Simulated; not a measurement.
TiTe2: geometry relaxation (part 1 of 2)

The run: geometry relaxation of TiTe2 (P-3m1, 3 atoms in the cell). Method and program: DFT, PBEsol, PAW with the program's default frozen-core files, scalar-relativistic, no spin polarisation.

The structure derives from an entry of the Crystallography Open Database. Its volume is 0.90 times that of the source entry. It belongs to a series of runs on one base structure; here: shape and atoms relaxed at 0.9 of the volume. Figures and captions count atoms from 1; the log counts them from 0 in places.

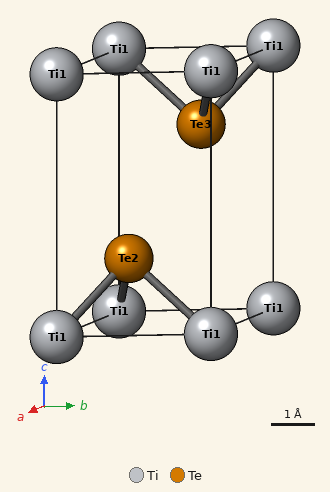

**Figure 1.** The input geometry (ball-and-stick view of the cell of the calculation, seen slightly off an axis; atoms are numbered from 1 in the order of the input). An atom can appear more than once, as a periodic image. Near neighbours in the periodic cell (some may lie outside the picture): Ti has 6 Te at 2.67 Å; Te has 3 Ti at 2.67 Å.

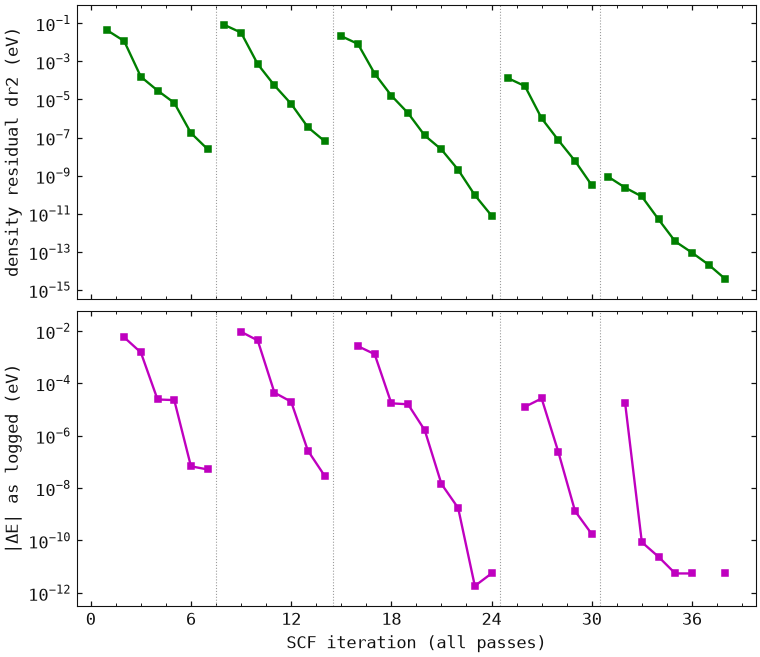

**Figure 2.** Convergence of the self-consistent field: density residual dr2 and size of the energy change against the SCF iteration. The dotted lines part the SCF passes of the relaxation: geometry steps, rejected trials and re-solves on a re-selected basis. The 5 passes take 6 to 10 iterations each, 38 in all.

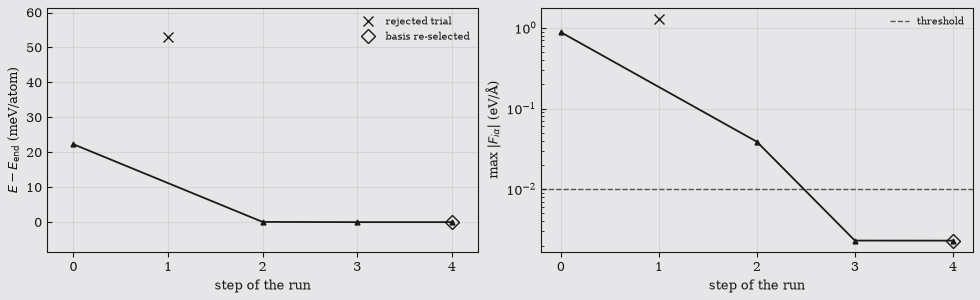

**Figure 3.** Progress of the relaxation, step by step (the first geometry is step 0 here and step 1 in the log).

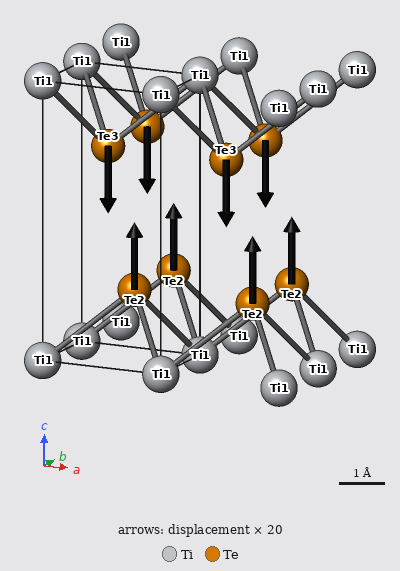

**Figure 4.** The starting structure with the displacements as black arrows, magnified 20 times (ball-and-stick view of the cell of the calculation, repeated 2 × 2 × 1, seen slightly off an axis). Over 3 geometry steps the energy falls by 22.3 meV per atom. The largest force component goes from 0.89 to 0.0023 eV/Å. The pressure goes from 5.60 to 2.42 GPa. The line search rejected the trial step at point 1 (counted from 0) and went back. The largest moves relative to the cell, 0.076 Å, are those of Te2 and Te3. Ti stays in place. The drawn cell changes at constant volume: a = b 3.647 → 3.644 Å (−0.1 %), c 6.274 → 6.283 Å (+0.1 %). Distances before and after: Ti1–Te2 2.674 → 2.722 Å. The space group stays P-3m1 (No. 164). A last SCF at the same geometry on a re-selected plane-wave basis shifts the energy by +0.0 meV per atom. (Atoms are counted from 1 in the order of the input.)

The input that produced these results follows, with the program's output.

The input
```yaml
crystal:
  lattice:
    - [3.6466534057, 0.0, 0.0]
    - [-1.8233267028, 3.1580944881, 0.0]
    - [0.0, 0.0, 6.2737500212]
  atoms:
    - { symbol: Ti, position: [0.0, 0.0, 0.0] }
    - { symbol: Te, position: [0.6666666667, 0.3333333333, 0.2628] }
    - { symbol: Te, position: [0.3333333333, 0.6666666667, 0.7372] }
kpoints:
  mp_grid: { grid: [11, 11, 6] }
scf:
  occupations: { method: fermi_dirac, width: 0.05 }
hamiltonian:
  xc: pbesol
  pseudopotentials: { kind: paw }
output:
  forces: true
  stress: true
relax:
  f_tol: 0.01
  max_steps: 30
  cell: { stress_tol: 0.07, fix: [volume] }
```

Command:
```bash
dft run input.yaml --threads 1 --pin off --max-ram 3072MiB --backend cpu --events-out ev --progress --plain --runs-dir out
```

Log
```
Engine: dft, aarch64-unknown-linux-gnu
Pseudopotentials: kind: paw
Pseudopotential: Ti, paw, valence charge 12, recommended cutoff 420 eV (normal), Ti.paw
Pseudopotential: Te, paw, valence charge 16, recommended cutoff 420 eV (normal), Te.paw
Functional definition: PBEsol
  exchange = pbesol_x
  correlation = pbesol_c
Crystal: 3 atoms, lattice volume = 72.251 Å³
Basis set: ecut = 420 eV, 1377 PW (Γ), exchange–correlation on 50×50×90 points (8 copies of the dense FFT grid, shifted against one another)
Bands: 27, of which v1, the nominal top of the filled ones, is band 22 counted from 1 (21 counted from 0)
Symmetry: 12 space group operations
Space group: P-3m1 (ITA 164), of the structure as read, at distance tolerance 4.2e-5 Å
k-points: 84 of 726
Non-local potential: Ti, projectors of the file, l = 0: 3, l = 1: 2, l = 2: 3, l = 3: 1
Non-local potential: Te, projectors of the file, l = 0: 2, l = 1: 2, l = 2: 2, l = 3: 2
PAW form: soft (Blöchl's): semilocal exchange-correlation on the pseudo side does not see the compensation charge
PAW frozen core: Ti, regenerated for the run's functional, and the local potential with it (the file was generated under x = pbe(κ = 0.804, μ = 0.2195149727645171), c = pbe(β = 0.06672455060314922))
PAW frozen core: Te, regenerated for the run's functional, and the local potential with it (the file was generated under x = pbe(κ = 0.804, μ = 0.2195149727645171), c = pbe(β = 0.06672455060314922))
PAW one-centre angular grid: Ti, 590 points (default); XC on 64 Gauss nodes
PAW one-centre angular grid: Te, 590 points (default); XC on 64 Gauss nodes
Initial density: superposition of atomic densities (neutral atoms: chi_scale 0, normalization atom), corrected by the library's trained network
Initial wavefunctions: pseudopotential atomic-orbital guess
Functional: x = pbesol(κ = 0.804, μ = 0.12345679012345678), c = pbesol(β = 0.046)
SCF iter   1: F=—  HF=-16279.000927 eV  |F-HF|=—  |Δ(HF+E_count)|=         —  Δρ=6.45e-3  dr2=4.17e-2  ethr=1.77e-3  ⟨swp⟩=6.0  Hψ=10147  notcnv=0
preconditioner: auto → Kerker (q_TF=auto, 2.512 Å⁻¹)  [metal: Δε(μ)=0.018 eV  Ē_g=6.872 eV  σ=0.050 eV  W_gap=0.09  n_scr=22 (ndim 8)  ℏωp=17.5 eV  f_vac=0.009  D(μ)=1.18/eV (n_scr^D=2)]
SCF iter   2: F=—  HF=-16278.995259 eV  |F-HF|=—  |Δ(HF+E_count)|=   5.67e-3  Δρ=3.32e-3  dr2=1.16e-2  ethr=9.49e-5  ⟨swp⟩=2.0  Hψ=3317  notcnv=0
SCF iter   3: F=—  HF=-16278.993756 eV  |F-HF|=—  |Δ(HF+E_count)|=   1.50e-3  Δρ=3.99e-4  dr2=1.55e-4  ethr=2.64e-5  ⟨swp⟩=2.6  Hψ=3385  notcnv=0
SCF iter   4: F=—  HF=-16278.993732 eV  |F-HF|=—  |Δ(HF+E_count)|=   2.40e-5  Δρ=1.67e-4  dr2=2.94e-5  ethr=3.52e-7  ⟨swp⟩=2.0  Hψ=4027  notcnv=0
SCF iter   5: F=—  HF=-16278.993710 eV  |F-HF|=—  |Δ(HF+E_count)|=   2.27e-5  Δρ=7.84e-5  dr2=6.61e-6  ethr=6.69e-8  ⟨swp⟩=3.0  Hψ=4144  notcnv=0
SCF iter   6: F=—  HF=-16278.993710 eV  |F-HF|=—  |Δ(HF+E_count)|=   6.73e-8  Δρ=1.24e-5  dr2=1.73e-7  ethr=1.50e-8  ⟨swp⟩=2.3  Hψ=3371  notcnv=0
SCF iter   7: F=-16278.993710 eV  HF=-16278.993710 eV  |F-HF|=6.70e-9  |Δ(HF+E_count)|=   5.10e-8  Δρ=3.61e-6  dr2=2.44e-8  ethr=2.27e-10  ⟨swp⟩=4.7  Hψ=7078  notcnv=0
SCF 1 converged in 7 iterations: F = -16278.993710 eV  dr2 = 2.44e-8
  greatest PAW one-centre occupation: 0.999 electrons in one spin orbital (limit 2), on the Ti atom at site 0 (counted from 0), in its partial waves of l = 0
relax step   1: F+E_penalty+E_count = -16278.99370985 eV  Δ(F+E_penalty+E_count) = +0.000e0 eV  max|allowed force component| = 8.851e-1 eV/Å  Δτ_max = 0.0000 Å  P = +5.604 GPa  Ω = 72.251 Å³  fix = [volume]  reactions: volume +5.604 GPa  (7 SCF iters, dr2 threshold 1.00e-7 eV, accepted)
Initial density: handed on by an earlier stage of this run
Initial wavefunctions: those handed on with the density
iter 1 solved again at ethr=1.90e-4 eV; its pass at ethr=3.10e-3 eV (dr2=8.38e-2 eV) is discarded
SCF iter   1: F=—  HF=-16278.915456 eV  |F-HF|=—  |Δ(HF+E_count)|=         —  Δρ=9.98e-3  dr2=8.18e-2  ethr=1.90e-4  ⟨swp⟩=1.4  Hψ=11020  notcnv=0
preconditioner: auto → Kerker (q_TF=auto, 2.512 Å⁻¹)  [metal: Δε(μ)=0.013 eV  Ē_g=6.653 eV  σ=0.050 eV  W_gap=0.06  n_scr=22 (ndim 8)  ℏωp=17.5 eV  f_vac=0.000  D(μ)=1.17/eV (n_scr^D=2)]
SCF iter   2: F=—  HF=-16278.906245 eV  |F-HF|=—  |Δ(HF+E_count)|=   9.21e-3  Δρ=5.78e-3  dr2=3.22e-2  ethr=1.86e-4  ⟨swp⟩=2.0  Hψ=2654  notcnv=0
SCF iter   3: F=—  HF=-16278.901944 eV  |F-HF|=—  |Δ(HF+E_count)|=   4.30e-3  Δρ=7.44e-4  dr2=7.11e-4  ethr=7.32e-5  ⟨swp⟩=2.8  Hψ=4092  notcnv=0
SCF iter   4: F=—  HF=-16278.901900 eV  |F-HF|=—  |Δ(HF+E_count)|=   4.37e-5  Δρ=2.51e-4  dr2=5.42e-5  ethr=1.62e-6  ⟨swp⟩=1.3  Hψ=2363  notcnv=0
SCF iter   5: F=—  HF=-16278.901880 eV  |F-HF|=—  |Δ(HF+E_count)|=   1.97e-5  Δρ=6.90e-5  dr2=5.87e-6  ethr=1.23e-7  ⟨swp⟩=2.9  Hψ=4102  notcnv=0
SCF iter   6: F=—  HF=-16278.901880 eV  |F-HF|=—  |Δ(HF+E_count)|=   2.69e-7  Δρ=1.69e-5  dr2=3.49e-7  ethr=1.33e-8  ⟨swp⟩=2.6  Hψ=3404  notcnv=0
SCF iter   7: F=-16278.901880 eV  HF=-16278.901880 eV  |F-HF|=4.14e-8  |Δ(HF+E_count)|=   2.95e-8  Δρ=5.66e-6  dr2=6.50e-8  ethr=6.82e-10  ⟨swp⟩=4.5  Hψ=7039  notcnv=0
SCF 2 converged in 7 iterations: F = -16278.901880 eV  dr2 = 6.50e-8
relax step   2: F+E_penalty+E_count = -16278.90187977 eV  Δ(F+E_penalty+E_count) = +9.183e-2 eV  max|allowed force component| = 1.297e0 eV/Å  Δτ_max = 0.1959 Å  P = -1.227 GPa  Ω = 72.251 Å³  energy of the carried Pulay correction = +4.297e-18 eV  fix = [volume]  (7 SCF iters, dr2 threshold 3.00e-7 eV, rejected (line search))
iter 1 solved again at ethr=4.65e-5 eV; its pass at ethr=3.10e-3 eV (dr2=2.05e-2 eV) is discarded
```

The run behind this (3 atoms in its input) needed 40 s of wall time on one thread of Arm Neoverse V1, with a peak memory of 0.44 GiB. The host was shared, so the time is rough. The program was a development build.
